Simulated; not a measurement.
C$_{3}$H$_{3}$FZn: single-point calculation

System: C$_{3}$H$_{3}$FZn.
Method: RKS r2SCAN-D4/def2-TZVPP.

The geometry comes from this level: PBE0-D4/def2-TZVP. Figures and captions count atoms from 1; the log counts them from 0 in places.

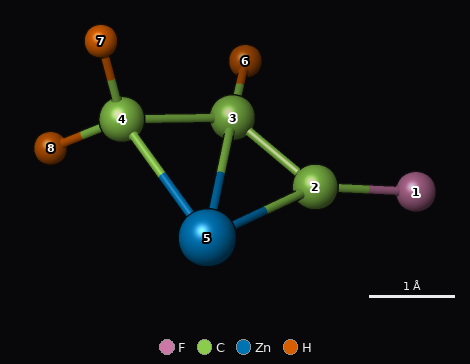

Figure 1. The input geometry (ball-and-stick view, seen at a tilt; atoms are numbered from 1 in the order of the input). Sticks mark near contacts.

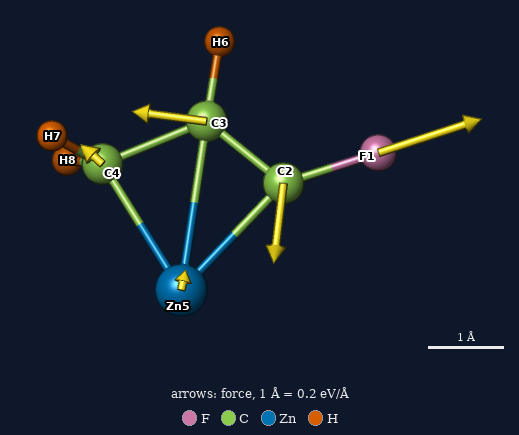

Figure 2. Forces on the atoms as yellow arrows (ball-and-stick view, seen at a tilt; atoms are numbered from 1 in the order of the input); the smallest are left out. The largest act on F1 (0.29 eV/Å); C2 (0.22 eV/Å); C3 (0.21 eV/Å). The geometry is not a stationary point of this energy.

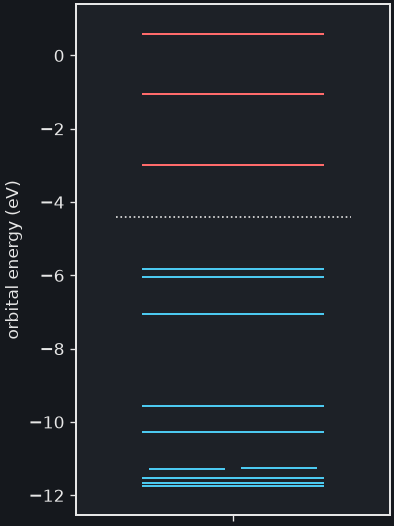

Figure 3. Orbital energies near the frontier; the dotted line parts filled from empty levels, and levels within 0.02 eV of each other stand side by side. Highest filled −5.81 eV, lowest empty −2.98 eV, 2.83 eV apart.

The input that produced these results follows, with the program's output.

The input:
```yaml
crystal:
  periodic: [false, false, false]
  atoms:
    - {symbol: F, position_ang: [0.804532, 1.885892, 1.553744]}
    - {symbol: C, position_ang: [0.312601, 1.217227, 0.515485]}
    - {symbol: C, position_ang: [0.216505, -0.125344, 0.480261]}
    - {symbol: C, position_ang: [-0.357475, -0.775239, -0.748629]}
    - {symbol: Zn, position_ang: [-0.479092, 1.178044, -1.298347]}
    - {symbol: H, position_ang: [0.548722, -0.730291, 1.327418]}
    - {symbol: H, position_ang: [0.342195, -1.403063, -1.299325]}
    - {symbol: H, position_ang: [-1.295889, -1.304425, -0.586409]}
basis:
  gaussian: {orbitals: def2-TZVPP}
hamiltonian: {xc: r2scan, dispersion: d4}
output: {forces: true, orbitals: {seedname: orbitals}}
```

Launched with:
```bash
dft run in.yaml --threads 4 --pin off --events-out ev --progress --plain --max-ram 10444MiB
```

The program's output:
```
Functional definition: r2SCAN
  name "r2SCAN"
  cite "Furness, Kaplan, Ning, Perdew & Sun, J. Phys. Chem. Lett. 11, 8208 (2020) doi:10.1021/acs.jpclett.0c02405"
  cite "Furness, Kaplan, Ning, Perdew & Sun, J. Phys. Chem. Lett. 11, 9248 (2020) doi:10.1021/acs.jpclett.0c03077"
  parent r2scan
  parameter k0 = 0.174
  parameter k1 = 0.065
  parameter a1 = 4.9479
  exchange = r2scan_x(k0 = k0, k1 = k1, a1 = a1)
  correlation = r2scan_c
1372 factors; their error is unknown
mean field evaluation 1: about -54274.0779 eV, gradient 9.3e1 eV
mean field evaluation 2: about -54126.3534 eV, gradient 2.4e2 eV
mean field evaluation 4: about -54289.3979 eV, gradient 3.5e1 eV
mean field evaluation 8: about -54292.6552 eV, gradient 3.9e-1 eV
mean field evaluation 16: about -54292.6345 eV, gradient 5.3e-3 eV
mean field -54292.63450870 eV, -1995.2175173252 hartree, gradient 8.8e-5 eV, S^2 0.000000; 0 other end points of the search recorded, 0 dependent functions left out
the calculation of the forces begins
reference -54292.63452097 eV, -1995.2175177763 hartree; 30, 30 occupied and 200, 200 virtual orbitals, 1372 factors
Total energy: -54292.67150096 eV, -1995.2188767658 hartree
Atom 0 at     0.804532     1.885892     1.553744 Å, force     0.109345     0.146653     0.230330 eV/Å
Atom 1 at     0.312601     1.217227     0.515485 Å, force    -0.065309     0.130203    -0.167448 eV/Å
Atom 2 at     0.216505    -0.125344     0.480261 Å, force    -0.054942    -0.170138    -0.101718 eV/Å
Atom 3 at    -0.357475    -0.775239    -0.748629 Å, force    -0.003756    -0.082223     0.001761 eV/Å
Atom 4 at    -0.479092     1.178044    -1.298347 Å, force     0.018489    -0.029459     0.046707 eV/Å
Atom 5 at     0.548722    -0.730291     1.327418 Å, force     0.000583     0.000986     0.001117 eV/Å
Atom 6 at     0.342195    -1.403063    -1.299325 Å, force    -0.007425     0.002202    -0.003158 eV/Å
Atom 7 at    -1.295889    -1.304425    -0.586409 Å, force     0.003016     0.001776    -0.007590 eV/Å
Dipole moment:    -0.188785    -0.017296    -0.431428 e Å
```

Results in brief:

- outcome: converged
- total energy: −54292.6715 eV
- mean-field energy: −54292.6345 eV
- dispersion energy: −0.0370 eV
- SCF solution under orbital rotations: stable
- HOMO: −5.81 eV
- LUMO: −2.98 eV
- largest force (length of the vector): 0.294 eV/Å
- dipole moment: 2.26 D
- hardware: 4 threads of Intel Xeon, 15 GiB of memory available, shared host
- wall time: 2.4 s (CPU time 8.1 s)
- peak memory: 0.35 GiB
